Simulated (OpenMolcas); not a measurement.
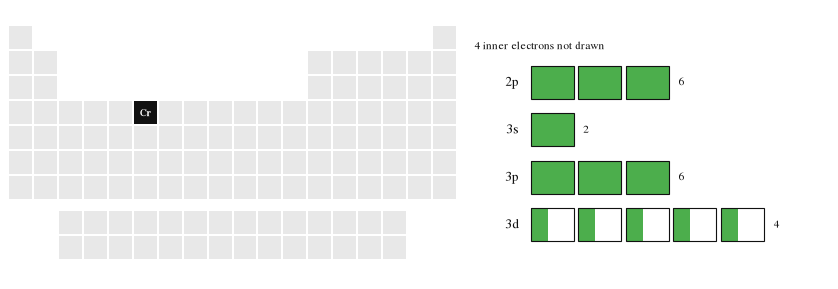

Left, the place of chromium in the periodic table; right, the outer shells of the leading configuration of the lowest level: a box for each of the 2l + 1 orbitals, shaded by the share of the shell that is filled, with the electron count at the right.

**Multiconfigurational calculation for Cr²⁺ (part 1 of 2)**

- system: Cr²⁺, among 6 point charges of −2.2 e at 1.58 Å, octahedron (Oh), whose field is part of the energies.
- method: state-averaged CASSCF, active space 4 electrons in the shell 3d, basis ANO-RCC-VDZP, DKH2 scalar Hamiltonian, spin-orbit coupling by RASSI with atomic mean-field integrals (OpenMolcas)

### Input
```
&GATEWAY
Coord
1

Cr 0.0 0.0 0.0
Basis=ANO-RCC-VDZP
Group=XYZ
NoMove
AngMom=0.0 0.0 0.0
AMFI
XField
3 Angstrom 0
1.580000 0.000000 0.000000 -2.200000
0.000000 1.580000 0.000000 -2.200000
0.000000 0.000000 1.580000 -2.200000
&SEWARD
&RASSCF
FileOrb=start.orb
Symmetry=1
Spin=5
nActEl=4 0 0
Inactive=3 6
Ras2=5 0
CIRoot=5 5 1
SDav=5
CIMx=300
Iter=120 100
PrWF=0.3
OrbListing=Nothing
MaxOrb=0
SupSym
1
10 4 5 6 7 8 11 12 13 14 15
0
>>> COPY $Project.JobIph JOB001
&RASSCF
FileOrb=start.orb
Symmetry=1
Spin=3
nActEl=4 0 0
Inactive=3 6
Ras2=5 0
CIRoot=45 45 1
SDav=45
CIMx=300
Iter=120 100
PrWF=0.3
OrbListing=Nothing
MaxOrb=0
SupSym
1
10 4 5 6 7 8 11 12 13 14 15
0
>>> COPY $Project.JobIph JOB002
&RASSCF
FileOrb=start.orb
Symmetry=1
Spin=1
nActEl=4 0 0
Inactive=3 6
Ras2=5 0
CIRoot=50 50 1
SDav=50
CIMx=300
Iter=120 100
PrWF=0.3
OrbListing=Nothing
MaxOrb=0
SupSym
1
10 4 5 6 7 8 11 12 13 14 15
0
>>> COPY $Project.JobIph JOB003
&RASSI
NrOfJobIphs=3 5 45 50
1 2 3 4 5
1 2 3 4 5 6 7 8 9 10 11 12 13 14 15 16 17 18 19 20 21 22 23 24 25 26 27
28 29 30 31 32 33 34 35 36 37 38 39 40 41 42 43 44 45
1 2 3 4 5 6 7 8 9 10 11 12 13 14 15 16 17 18 19 20 21 22 23 24 25 26 27
28 29 30 31 32 33 34 35 36 37 38 39 40 41 42 43 44 45 46 47 48 49 50
IphNames
JOB001
JOB002
JOB003
EJob
SpinOrbit
DIPRint=1.0
SOCoupling=1000.0
Subsets=2
Property=9
'ANGMOM' 1 'ANGMOM' 2 'ANGMOM' 3 'MLTPL  1' 1 'MLTPL  1' 2 'MLTPL  1' 3
'AMFI' 1 'AMFI' 2 'AMFI' 3
SOProperty=3
'ANGMOM' 1 'ANGMOM' 2 'ANGMOM' 3
```

The file start.orb holds starting orbitals from an earlier step. A driver script formed the levels outside the program, from RASSI's spin-orbit matrix and the active-space energies, averaged over the components of each term or state.

Hardware: 1 thread of Arm Neoverse V2, 24 GiB of memory available, shared host.

Run as:
```bash
OMP_NUM_THREADS=1 MOLCAS_MEM=1689 MOLCAS_PROJECT=a pymolcas a.inp > a.log  # once for each step of the input, in one work folder
```

### Output (extracts)
```
--- SEWARD ---
Basis set label: CR.ANO-RCC...5S4P2D1F.

      Electronic valence basis set:
      ------------------
      Associated Effective Charge  24.000000 au
      Associated Actual Charge     24.000000 au
      Nuclear Model: Point charge

      Shell  nPrim  nBasis  Cartesian Spherical Contaminant
         s      21       5        X
         p      15       4        X
         d      10       2                 X
         f       6       1                 X
                  Relativistic Douglas-Kroll-Hess integrals:
                    - DKH order of Hamiltonian: 2
                    - DKH order of Properties : 0
                  Atomic mean-field integrals
--- RASSCF ---
Wave function specifications:
      -----------------------------

      Number of closed shell electrons          18
      Number of electrons in active shells       4
      Max number of holes in RAS1 space          0
      Max nr of electrons in RAS3 space          0
      Number of inactive orbitals                9
      Number of active orbitals                  5
      Number of secondary orbitals              20
      Spin quantum number                      2.0
      State symmetry                             1
Orbital specifications:
      -----------------------

      Symmetry species                           1   2
                                                ag  au
      Frozen orbitals                            0   0
      Inactive orbitals                          3   6
      Active orbitals                            5   0
      RAS1 orbitals                              0   0
      RAS2 orbitals                              5   0
      RAS3 orbitals                              0   0
      Secondary orbitals                         7  13
      Deleted orbitals                           0   0
      Number of basis functions                 15  19
      Number of CSFs                             5
      Number of root(s) required                 5
      Iter CI   SX   CI       RASSCF       Energy    max ROT     max BLB   max BLB  Level Ln srch  Step   QN
          iter iter root      energy       change     param      element    value   shift minimum  type update
 Nr of preliminary CI iterations:   1
      Total energies have been shifted. Add                -1000.00 au
        1   1    7    0   -57.75413529    0.00E+00  -1.66E-01*   4  10 2 -1.76E-01*  0.00   0.00    SX    NO
        2   1    7    0   -57.80225323   -4.81E-02*  1.06E-01*   6  12 2  1.12E-01*  0.00   0.00    SX    NO
        3   1    7    0   -57.80698595   -4.73E-03* -6.72E-02    6  12 2 -1.14E-01*  0.00   0.00    SX    NO
        4   1    7    0   -57.81093184   -3.95E-03*  6.38E-02    6  12 2  9.67E-02*  0.00   0.00    SX    NO
        5   1    7    0   -57.81221496   -1.28E-03* -2.71E-02    6  12 2 -8.68E-02*  0.00   0.52    LS   YES
        6   1    6    0   -57.82005080   -7.84E-03* -4.25E-03    6  12 2 -8.49E-03*  0.00   1.13    QN   YES
        7   1    6    0   -57.82015932   -1.09E-04*  2.32E-04    5  11 2  4.54E-04*  0.00   0.96    QN   YES
        8   1    4    0   -57.82015957   -2.42E-07* -2.72E-05    6  16 2 -2.21E-05   0.00   1.05    QN   YES
        9   1    3    0   -57.82015957   -2.53E-09  -3.71E-06    5  11 2 -4.79E-06   0.00   1.12    QN   YES
      Convergence after  9 iterations
       10   1    3    0   -57.82015957   -4.93E-11  -3.71E-06    3  10 1 -8.34E-07   0.00   1.12    QN   YES
      Natural orbitals and occupation numbers for root  1
      sym 1:   1.000000   1.000000   1.000000   1.000000   0.000000
      Natural orbitals and occupation numbers for root  2
      sym 1:   1.000000   1.000000  -0.000000   1.000000   1.000000
      Natural orbitals and occupation numbers for root  3
      sym 1:   0.000000   1.000000   1.000000   1.000000   1.000000
::    RASSCF root number  1 Total energy:  -1057.88031792
::    RASSCF root number  2 Total energy:  -1057.88031792
::    RASSCF root number  3 Total energy:  -1057.78005400
::    RASSCF root number  4 Total energy:  -1057.78005400
::    RASSCF root number  5 Total energy:  -1057.78005400
--- RASSCF ---
Wave function specifications:
      -----------------------------

      Number of closed shell electrons          18
      Number of electrons in active shells       4
      Max number of holes in RAS1 space          0
      Max nr of electrons in RAS3 space          0
      Number of inactive orbitals                9
      Number of active orbitals                  5
      Number of secondary orbitals              20
      Spin quantum number                      1.0
      State symmetry                             1
Orbital specifications:
      -----------------------

      Symmetry species                           1   2
                                                ag  au
      Frozen orbitals                            0   0
      Inactive orbitals                          3   6
      Active orbitals                            5   0
      RAS1 orbitals                              0   0
      RAS2 orbitals                              5   0
      RAS3 orbitals                              0   0
      Secondary orbitals                         7  13
      Deleted orbitals                           0   0
      Number of basis functions                 15  19
      Number of CSFs                            45
      Number of root(s) required                45
      Iter CI   SX   CI       RASSCF       Energy    max ROT     max BLB   max BLB  Level Ln srch  Step   QN
          iter iter root      energy       change     param      element    value   shift minimum  type update
 Nr of preliminary CI iterations:   1
      Total energies have been shifted. Add                -1000.00 au
        1   1    4    0   -57.69131329    0.00E+00  -2.56E-02    6  13 1 -2.18E-02*  0.00   0.00    SX    NO
        2   1    7    0   -57.69214414   -8.31E-04*  1.54E-02    4  12 2 -2.58E-02*  0.00   0.00    SX    NO
        3   1    7    0   -57.69223165   -8.75E-05* -1.49E-02    4  12 2  2.00E-02*  0.00   0.00    SX    NO
        4   1    7    0   -57.69227731   -4.57E-05*  1.39E-02    4  12 2 -1.95E-02*  0.00   0.00    SX    NO
        5   1    7    0   -57.69233021   -5.29E-05* -6.54E-03    4  12 2  1.82E-02*  0.00   0.52    LS   YES
        6   1    6    0   -57.69267972   -3.50E-04*  1.72E-04    4  12 2  4.94E-04*  0.00   1.03    QN   YES
        7   1    4    0   -57.69267998   -2.52E-07* -3.72E-06    3   9 1  4.52E-06   0.00   1.01    QN   YES
        8   1    3    0   -57.69267998   -6.87E-11   4.66E-07    3  10 1 -1.31E-06   0.00   1.14    QN   YES
      Convergence after  8 iterations
        9   1    3    0   -57.69267998   -1.59E-12   4.66E-07    5  11 2 -1.01E-07   0.00   1.14    QN   YES
      Natural orbitals and occupation numbers for root  1
      sym 1:   1.960992   1.000366   0.026828   0.999618   0.012195
      Natural orbitals and occupation numbers for root  2
      sym 1:   1.006079   0.993813   0.009405   1.967067   0.023636
      Natural orbitals and occupation numbers for root  3
      sym 1:   0.023657   1.966998   0.009451   0.993896   1.005998
::    RASSCF root number  1 Total energy:  -1057.87720303
::    RASSCF root number  2 Total energy:  -1057.87720303
::    RASSCF root number  3 Total energy:  -1057.87720303
::    RASSCF root number  4 Total energy:  -1057.80030266
::    RASSCF root number  5 Total energy:  -1057.80030266
::    RASSCF root number  6 Total energy:  -1057.80030266
::    RASSCF root number  7 Total energy:  -1057.79765671
::    RASSCF root number  8 Total energy:  -1057.79765671
::    RASSCF root number  9 Total energy:  -1057.79620148
::    RASSCF root number 10 Total energy:  -1057.79620148
::    RASSCF root number 11 Total energy:  -1057.79620148
::    RASSCF root number 12 Total energy:  -1057.78594563
::    RASSCF root number 13 Total energy:  -1057.78200235
::    RASSCF root number 14 Total energy:  -1057.76423221
::    RASSCF root number 15 Total energy:  -1057.76423221
::    RASSCF root number 16 Total energy:  -1057.73195454
::    RASSCF root number 17 Total energy:  -1057.73195454
::    RASSCF root number 18 Total energy:  -1057.73195454
::    RASSCF root number 19 Total energy:  -1057.72302665
::    RASSCF root number 20 Total energy:  -1057.72302665
::    RASSCF root number 21 Total energy:  -1057.72302665
::    RASSCF root number 22 Total energy:  -1057.68560712
::    RASSCF root number 23 Total energy:  -1057.68560712
::    RASSCF root number 24 Total energy:  -1057.68560712
::    RASSCF root number 25 Total energy:  -1057.68461779
::    RASSCF root number 26 Total energy:  -1057.68461779
::    RASSCF root number 27 Total energy:  -1057.68461779
::    RASSCF root number 28 Total energy:  -1057.67798502
::    RASSCF root number 29 Total energy:  -1057.67798502
::    RASSCF root number 30 Total energy:  -1057.65231147
--- RASSCF ---
Wave function specifications:
      -----------------------------

      Number of closed shell electrons          18
      Number of electrons in active shells       4
      Max number of holes in RAS1 space          0
      Max nr of electrons in RAS3 space          0
      Number of inactive orbitals                9
      Number of active orbitals                  5
      Number of secondary orbitals              20
      Spin quantum number                      0.0
      State symmetry                             1
Orbital specifications:
      -----------------------

      Symmetry species                           1   2
                                                ag  au
      Frozen orbitals                            0   0
      Inactive orbitals                          3   6
      Active orbitals                            5   0
      RAS1 orbitals                              0   0
      RAS2 orbitals                              5   0
      RAS3 orbitals                              0   0
      Secondary orbitals                         7  13
      Deleted orbitals                           0   0
      Number of basis functions                 15  19
      Number of CSFs                            50
      Number of root(s) required                50
      Iter CI   SX   CI       RASSCF       Energy    max ROT     max BLB   max BLB  Level Ln srch  Step   QN
          iter iter root      energy       change     param      element    value   shift minimum  type update
 Nr of preliminary CI iterations:   1
      Total energies have been shifted. Add                -1000.00 au
        1   1    4    0   -57.62961727    0.00E+00   1.24E-02    6  13 1 -1.09E-02*  0.00   0.00    SX    NO
        2   1    7    0   -57.62981779   -2.01E-04* -7.85E-03    4  12 2 -1.27E-02*  0.00   0.00    SX    NO
        3   1    7    0   -57.62983384   -1.60E-05*  7.74E-03    4  12 2  1.00E-02*  0.00   0.00    SX    NO
        4   1    7    0   -57.62984210   -8.27E-06*  7.37E-03    4  12 2 -1.00E-02*  0.00   0.00    SX    NO
        5   1    7    0   -57.62985138   -9.27E-06* -3.55E-03    4  12 2  9.56E-03*  0.00   0.51    LS   YES
        6   1    5    0   -57.62995027   -9.89E-05*  5.29E-05    4  12 2  1.22E-04*  0.00   1.01    QN   YES
        7   1    4    0   -57.62995029   -2.18E-08* -2.37E-06    3  10 1 -6.16E-06   0.00   1.01    QN   YES
        8   1    3    0   -57.62995029   -4.18E-11  -3.30E-07    3  10 1 -1.37E-06   0.00   1.21    QN   YES
      Convergence after  8 iterations
        9   1    3    0   -57.62995029   -9.09E-13  -3.30E-07    4   9 2  3.13E-08   0.00   1.21    QN   YES
      Natural orbitals and occupation numbers for root  1
      sym 1:   1.916092   0.990008   0.068037   1.009029   0.016834
      Natural orbitals and occupation numbers for root  2
      sym 1:   1.015346   0.067189   0.016474   1.917081   0.983909
      Natural orbitals and occupation numbers for root  3
      sym 1:   1.917007   0.067041   0.016448   0.977319   1.022184
::    RASSCF root number  1 Total energy:  -1057.83583899
::    RASSCF root number  2 Total energy:  -1057.83583899
::    RASSCF root number  3 Total energy:  -1057.83583899
::    RASSCF root number  4 Total energy:  -1057.82968852
::    RASSCF root number  5 Total energy:  -1057.82968852
::    RASSCF root number  6 Total energy:  -1057.79646559
::    RASSCF root number  7 Total energy:  -1057.75877118
::    RASSCF root number  8 Total energy:  -1057.75877118
::    RASSCF root number  9 Total energy:  -1057.75877118
::    RASSCF root number 10 Total energy:  -1057.75731147
::    RASSCF root number 11 Total energy:  -1057.74860345
::    RASSCF root number 12 Total energy:  -1057.74860345
::    RASSCF root number 13 Total energy:  -1057.74860345
::    RASSCF root number 14 Total energy:  -1057.73404190
::    RASSCF root number 15 Total energy:  -1057.73404190
::    RASSCF root number 16 Total energy:  -1057.68039132
::    RASSCF root number 17 Total energy:  -1057.67367373
::    RASSCF root number 18 Total energy:  -1057.67367373
::    RASSCF root number 19 Total energy:  -1057.67367373
::    RASSCF root number 20 Total energy:  -1057.66705750
::    RASSCF root number 21 Total energy:  -1057.66705750
::    RASSCF root number 22 Total energy:  -1057.66705750
::    RASSCF root number 23 Total energy:  -1057.65462096
::    RASSCF root number 24 Total energy:  -1057.65462096
::    RASSCF root number 25 Total energy:  -1057.65462096
::    RASSCF root number 26 Total energy:  -1057.64450165
::    RASSCF root number 27 Total energy:  -1057.64450165
::    RASSCF root number 28 Total energy:  -1057.63898456
::    RASSCF root number 29 Total energy:  -1057.60261883
::    RASSCF root number 30 Total energy:  -1057.60261883
```

(Continued in part 2.) Outcome of the run: converged.

Timing: the OpenMolcas run behind this took 21 s on one thread of Arm Neoverse V2. The machine was shared with other jobs, which can slow a run.
